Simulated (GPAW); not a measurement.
## Li2O (Fm-3m): ε∞ against the local-field cutoff

The size of the dielectric matrix of Li2O (Fm-3m) is raised step by step, on the same bands.

It takes space group Fm-3m (No. 225, cubic). The conventional cell has a = 4.610 Å, b = 4.610 Å, c = 4.610 Å, α = 90.00°, β = 90.00°, γ = 90.00°. Around O on site a lie 8 Li at 2.00 Å. Li on site c has 4 O at 2.00 Å as nearest neighbours.

Method: GPAW 26.7.0, PBE, RPA, k-mesh 13×13×13, Lorentzian half width 0.15 eV.

Launch of the response step: `OMP_NUM_THREADS=1 python df.py`. The series took 47 s in all, its band step included, on 1 thread of Arm Neoverse V2 (shared host).

| cutoff (eV) | time of the step (s) | ε∞ |
| --- | --- | --- |
| 40 | 4 | 2.6868 |
| 60 | 4 | 2.6805 |
| 100 | 5 | 2.6560 |
| 150 | 6 | ? |

The number of plane waves grows as cutoff^(3/2); a common extrapolation takes the result as linear in its inverse.

Working, on the rows shown:

| x = cutoff^(−3/2) (eV^−3/2) | y = ε∞ |
| --- | --- |
| 0.00395285 | 2.6868 |
| 0.00215166 | 2.6805 |
| 0.001 | 2.656 |

Means: x̄ = 0.0023682, ȳ = 2.6744. Σ(x − x̄)(y − ȳ) = 4.350e-05, Σ(x − x̄)² = 4.430e-06. Slope = 4.350e-05 / 4.430e-06 = 9.82; intercept = ȳ − slope · x̄ = 2.6512. The line misses the rows shown by at most 0.0082.

Q: Fill in the last column of the withheld row.

A: At x = 0.00054433 the line gives y = 2.6565. The run gave 2.6444, so the extrapolation is off by 0.012, 29 % of the range in the table. The law describes these rows poorly: it misses even the rows shown by over a tenth of the range.

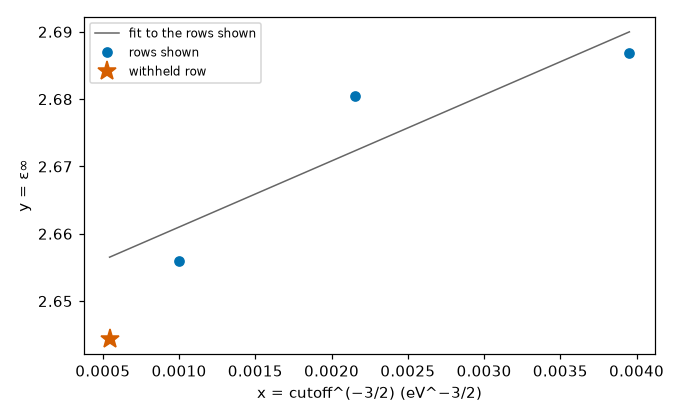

Refitted with all rows, the slope is 12.21 and the intercept 2.6436. The line reaches 2.644 at infinite cutoff, 0.0 % from the last run, while the last two runs differ by 0.44 %. ε∞ moves in steps as shells of reciprocal vectors enter, so the limit is good only to about the larger of these. Excitons are left out; PBE gaps are as a rule too small. The values come from a sum over the points of one k-mesh and carry its error, which grows as the direct gap shrinks. This version of GPAW has incomplete matrix elements in the optical limit, which can lower ε − 1 by up to a tenth where first-row anions or d states rule. The local-field cutoff holds few shells of reciprocal vectors for this small cell, so ε∞ can read a few per cent high.
